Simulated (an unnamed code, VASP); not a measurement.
## InP: VASP beside the unnamed code

Aim: how closely do two programs agree when they are given the same cell, functional and k mesh? The cell comes out of the VASP series on this material, whose earlier steps may have relaxed, scaled or displaced it; both programs get it as it stands.

Calculated with the unnamed code; plane waves, with VASP 6.6.1 beside it; relaxation of cell and atoms at r2SCAN with rVV10 and relaxation of cell and atoms at HSE06.

## 1. The structure

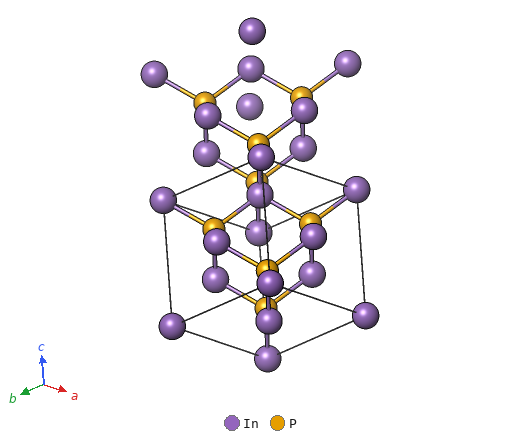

The starting structure, seen from a free direction (indium purple, phosphorus orange). 1×1×2 cells are drawn. This picture shows the conventional cell, with its axes. Bonds to atoms that aren't drawn are left out. Some periodic images of atoms are drawn too.

## 2. The unnamed code: relaxation of cell and atoms, r2SCAN with rVV10

The unnamed code runs on its default PAW (the set named soft_2) files.

The relaxed volume is the usual yardstick between codes: its relative difference is about their pressure difference at one cell divided by the bulk modulus.

Input file input.yaml:

```yaml
crystal:
  lattice:
    - [0.0, 2.9426050232, 2.9426050232]
    - [2.9426050232, 0.0, 2.9426050232]
    - [2.9426050232, 2.9426050232, 0.0]
  atoms:
    - { symbol: In, position: [0.0, 0.0, 0.0] }
    - { symbol: P, position: [0.75, 0.75, 0.75] }
hamiltonian:
  xc: r2scan
  pseudopotentials: { kind: paw }
  dispersion: rvv10
kpoints:
  mp_grid: { grid: [6, 6, 6] }
scf:
  occupations: { method: gaussian, width: 0.03 }
relax:
  f_tol: 0.01
  max_steps: 60
  cell: { stress_tol: 0.05 }
output:
  forces: true
  stress: true
  write_density: true
  write_potential: true
  elf: true
  volumetric_format: npy
```

Launch:

```console
$ dft run input.yaml --threads 4 --pin off --max-ram 9216MiB --backend cpu --events-out ev --progress --plain --runs-dir out
```

Numbers of over 12 decimals in the logs are rounded to 6 here.

The log of the run:

```text
Engine: dft, aarch64-unknown-linux-gnu
Pseudopotentials: kind: paw
Pseudopotential: In, paw, valence charge 13, recommended cutoff 500 eV (meta_gga), In.paw
Pseudopotential: P, paw, valence charge 5, recommended cutoff 500 eV (meta_gga), P.paw
Functional definition: r2SCAN+rVV10
  parameter k0 = 0.174
  parameter k1 = 0.065
  parameter a1 = 4.9479
  exchange = r2scan_x(k0 = k0, k1 = k1, a1 = a1)
  correlation = r2scan_c + rvv10(11.95, 0.0093)
Crystal: 2 atoms, lattice volume = 50.960 Å³
Basis set: ecut = 500 eV, 1291 PW (Γ), exchange–correlation on 144×144×144 points (64 copies of the dense FFT grid, shifted against one another)
Bands: 13, of which v1, the nominal top of the filled ones, is band 9 counted from 1 (8 counted from 0)
Symmetry: 24 space group operations
Space group: F-43m (ITA 216), of the structure as read, at distance tolerance 3.7e-5 Å
k-points: 16 of 216 (time reversal used)
Non-local potential: In, projectors of the file, l = 0: 2, l = 1: 2, l = 2: 2, l = 3: 2
Non-local potential: P, projectors of the file, l = 0: 2, l = 1: 2, l = 2: 2
PAW form: soft (Blöchl's): semilocal exchange-correlation on the pseudo side does not see the compensation charge
rVV10 density: all electrons in the spheres
PAW frozen core: In, regenerated for the run's functional (the file was generated under x = pbe(κ = 0.804, μ = 0.219515), c = pbe(β = 0.066725))
PAW frozen core: P, regenerated for the run's functional (the file was generated under x = pbe(κ = 0.804, μ = 0.219515), c = pbe(β = 0.066725))
PAW one-centre angular grid: In, 590 points (default); XC on 289 of its mesh's 2783 points in the sphere
PAW one-centre angular grid: P, 302 points (default); XC on 160 Gauss nodes
Initial density: superposition of atomic densities (neutral atoms: chi_scale 0, normalization atom), corrected by the library's trained network
Initial wavefunctions: pseudopotential atomic-orbital guess
Functional: x = r2scan, c = r2scan + rvv10(b = 11.95, C = 0.0093); τ floored in thin density (d = 2e-4 eV/Å³)
SCF iter   1: F=—  HF=-6369.300485 eV  |F-HF|=—  |Δ(HF+E_count)|=         —  Δρ=6.93e-3  dr2=2.06e-2  dr2_τ=1.05e-2  ethr=1.77e-3  ⟨swp⟩=6.2  Hψ=1433  notcnv=0
preconditioner: auto → none  [insulator: Δε(μ)=0.996 eV  Ē_g=15.463 eV  σ=0.030 eV  W_gap=1.00  n_scr=14 (ndim 8)  ℏωp=22.1 eV  f_vac=0.022  D(μ)=0.00/eV (n_scr^D=0)  ε∞_Penn≈3.0]
SCF iter   2: F=—  HF=-6369.307071 eV  |F-HF|=—  |Δ(HF+E_count)|=   6.59e-3  Δρ=1.87e-3  dr2=2.29e-3  dr2_τ=1.25e-4  ethr=1.15e-4  ⟨swp⟩=3.0  Hψ=596  notcnv=0
SCF iter   3: F=—  HF=-6369.306922 eV  |F-HF|=—  |Δ(HF+E_count)|=   1.49e-4  Δρ=1.13e-3  dr2=4.09e-4  dr2_τ=1.09e-5  ethr=1.27e-5  ⟨swp⟩=3.0  Hψ=364  notcnv=0
SCF iter   4: F=—  HF=-6369.307003 eV  |F-HF|=—  |Δ(HF+E_count)|=   8.10e-5  Δρ=3.77e-4  dr2=4.57e-5  dr2_τ=8.27e-7  ethr=2.27e-6  ⟨swp⟩=1.5  Hψ=232  notcnv=0
SCF iter   5: F=—  HF=-6369.307005 eV  |F-HF|=—  |Δ(HF+E_count)|=   1.84e-6  Δρ=5.58e-5  dr2=1.36e-6  dr2_τ=4.19e-8  ethr=2.54e-7  ⟨swp⟩=2.1  Hψ=271  notcnv=0
SCF iter   6: F=-6369.307005 eV  HF=-6369.307005 eV  |F-HF|=3.13e-9  |Δ(HF+E_count)|=   1.65e-7  Δρ=1.23e-5  dr2=5.29e-8  dr2_τ=1.00e-9  ethr=5.56e-10  ⟨swp⟩=9.9  Hψ=1534  notcnv=0
SCF 1 converged in 6 iterations: F = -6369.307005 eV  dr2 = 5.29e-8
  greatest PAW one-centre occupation: 0.981 electrons in one spin orbital (limit 2), on the In atom at site 0 (counted from 0), in its partial waves of l = 2
relax step   1: F+E_penalty+E_count = -6369.30700509 eV  Δ(F+E_penalty+E_count) = +0.000e0 eV  max|allowed force component| = 2.776e-16 eV/Å  Δτ_max = 0.0000 Å  P = +0.025 GPa  Ω = 50.960 Å³  (6 SCF iters, dr2 threshold 1.00e-7 eV, accepted)
rVV10 density: all electrons in the spheres
Initial density: handed on by an earlier stage of this run
Initial wavefunctions: pseudopotential atomic-orbital guess (no wavefunctions were taken with the density)
iter 1 solved again at ethr=1.32e-6 eV; its pass at ethr=3.10e-3 eV (dr2=2.37e-4 eV) is discarded
SCF iter   1: F=—  HF=-6369.307005 eV  |F-HF|=—  |Δ(HF+E_count)|=         —  Δρ=1.02e-5  dr2=3.99e-8  dr2_τ=1.32e-9  ethr=1.32e-6  ⟨swp⟩=2.9  Hψ=1952  notcnv=0
eigensolver tolerance schedule: the retry pair's looser diagonalisation over-reported the residual by 5946.27 of it (diagonalisation noise at an unbounded share of the residual, at the tolerance the schedule requests for it); recorded, not acted on — ethr = c·dr2/N_el stays at c = 1.0e-1
preconditioner: auto → none  [insulator: Δε(μ)=1.061 eV  Ē_g=15.387 eV  σ=0.030 eV  W_gap=1.00  n_scr=14 (ndim 8)  ℏωp=22.1 eV  f_vac=0.011  D(μ)=0.00/eV (n_scr^D=0)  ε∞_Penn≈3.1]
SCF iter   2: F=—  HF=-6369.307005 eV  |F-HF|=—  |Δ(HF+E_count)|=   2.32e-7  Δρ=6.12e-6  dr2=1.17e-8  dr2_τ=3.07e-10  ethr=2.22e-10  ⟨swp⟩=3.3  Hψ=489  notcnv=0
SCF iter   3: F=—  HF=-6369.307005 eV  |F-HF|=—  |Δ(HF+E_count)|=   4.89e-9  Δρ=2.33e-6  dr2=2.91e-9  dr2_τ=2.79e-10  ethr=6.50e-11  ⟨swp⟩=2.0  Hψ=352  notcnv=0
SCF iter   4: F=—  HF=-6369.307005 eV  |F-HF|=—  |Δ(HF+E_count)|=  9.35e-10  Δρ=6.18e-7  dr2=1.22e-10  dr2_τ=2.14e-11  ethr=1.62e-11  ⟨swp⟩=3.0  Hψ=353  notcnv=0
SCF iter   5: F=—  HF=-6369.307005 eV  |F-HF|=—  |Δ(HF+E_count)|=  2.46e-11  Δρ=3.22e-7  dr2=4.03e-11  dr2_τ=1.97e-12  ethr=1.00e-12  ⟨swp⟩=7.9  Hψ=1240  notcnv=0
SCF iter   6: F=-6369.307005 eV  HF=-6369.307005 eV  |F-HF|=0.00e0  |Δ(HF+E_count)|=  9.09e-12  Δρ=3.37e-8  dr2=3.64e-13  dr2_τ=6.20e-14  ethr=1.00e-12  ⟨swp⟩=6.0  Hψ=882  notcnv=0
SCF 2 converged in 6 iterations: F = -6369.307005 eV  dr2 = 3.64e-13
relax step   2: F+E_penalty+E_count = -6369.30700510 eV  Δ(F+E_penalty+E_count) = -1.438e-8 eV  max|allowed force component| = 2.405e-16 eV/Å  Δτ_max = 0.0000 Å  P = +0.025 GPa  Ω = 50.960 Å³  stress off target by 2.48e-2 GPa  SCF on the basis re-selected at this cell (its energy is not comparable with the rows above)  (6 SCF iters)
basis re-selected at this cell: Δ(F+E_penalty+E_count) = -1.438e-8 eV, ΔP = +0.000 GPa vs the last step (what re-selecting the basis moved, of the pressure what is left beyond the Pulay correction that the steps carried, after the strain that the cell walked since its last selection, with what the two solves' SCF thresholds leave and, on support functions, any second-order correction that the steps lacked; it is no m [...]
SCF converged after 6 iterations
Free energy (F): -6369.307005 eV
Harris-Foulkes:  -6369.307005 eV  (|F-HF|=0.00e0)
Internal energy: -6369.307005 eV  (E = F + TS)
E sigma→0 (E₀):  -6369.307005 eV
Fermi energy:    7.183801 eV
--- Per-component energies (eV) ---
  E_band       = -64.083441
  E_kinetic    = 312.874669
  E_local      = -1406.553970  (includes V_loc(G=0)·N_el)
  E_nonlocal   = 401.426172
  E_hartree    = 555.563641
  E_xc         = -256.434811
  E_vxc        = -170.740530  (∫ρ·V_xc dr)
  E_paw        = -4761.370770  (= ΣΔE_a)
  E_vpaw       = -322.424306  (= ΣTr[D̂ρ^β])
  E_aug_tail   = 0.000008  (compensation charges beyond the density's cutoff)
  E_vtau       = 10.207227  (kinetic-family band-sum trace: ∫τ·v_τ [+ j·A + Jᵃ·Aᵃ] dr)
  E_ewald      = -1215.686647
  E_core_change = 0.874704  (= ΣΔE_core)
  E_smearing   = -0.000000  (= −TS)
  E_closure    = 0.000000  (closes the sum)
  Σ components = -6369.307005   (vs F -6369.307005, Δ=0.00e0)
--- Forces (eV/Å), atoms counted from 1 ---
  atom   1  In    -0.00000000    -0.00000000     0.00000000
  atom   2  P      0.00000000     0.00000000     0.00000000
  max |Σ_I F_I| component: 1.11e-16 eV/Å
--- Stress (GPa, compression-positive) ---
        0.024847       0.000000      -0.000000
        0.000000       0.024847       0.000000
       -0.000000       0.000000       0.024847
  P = ⅓ Tr σ = 0.0248 GPa (0.248 kbar)
--- Band table (eV; the first three rows and the last of 16) ---
  k-point 0: bands = [... 5 lower, -5.2698, 6.6526, 6.6526, 6.6526, 7.7140, 11.0598, 11.0598, 11.0598]
  k-point 1: bands = [... 5 lower, -4.9458, 4.4821, 6.3439, 6.3439, 8.7691, 11.4662, 11.5099, 11.5099]
  k-point 2: bands = [... 5 lower, -4.1148, 2.0172, 5.8608, 5.8608, 8.6110, 11.8414, 11.8414, 13.2951]
  k-point 15: bands = [... 5 lower, -2.7792, 0.9384, 3.7758, 3.8150, 10.1632, 10.5655, 13.8635, 14.1144]
--- Relaxed structure (1 steps of the walk, 1 accepted, 1 SCFs on fresh bases) ---
  F+E_penalty+E_count = -6369.30700510 eV   max|allowed force component| = 2.405e-16 eV/Å   (the final SCF, on the basis selected at the relaxed cell)
  cell:  # Å, volume = 50.9596 Å³
    - [0.0, 2.9426050232, 2.9426050232]
    - [2.9426050232, 0.0, 2.9426050232]
    - [2.9426050232, 2.9426050232, 0.0]
  atoms:
    - { symbol: In, position: [0.0, 0.0, 0.0] }
    - { symbol: P, position: [0.750000, 0.750000, 0.750000] }
```

It took 3.9 s on 4 threads of Arm Neoverse V2, shared host; peak memory 0.54 GiB; 14 s of CPU time.

(Part 1 of 3 ends here.)

[Lines on the potential files, build, host, timing and source positions are cut from VASP's logs without a mark.]

[Logs are printed without paths, hosts, clocks, repeated set-up lines and the standing remarks that a program may print on its own settings, such as how far it seeks lower states.]

[Hosts, paths, dates, database ids (printed as entryN), source tags and the programs' standing remarks are cut or masked in the printed files.]
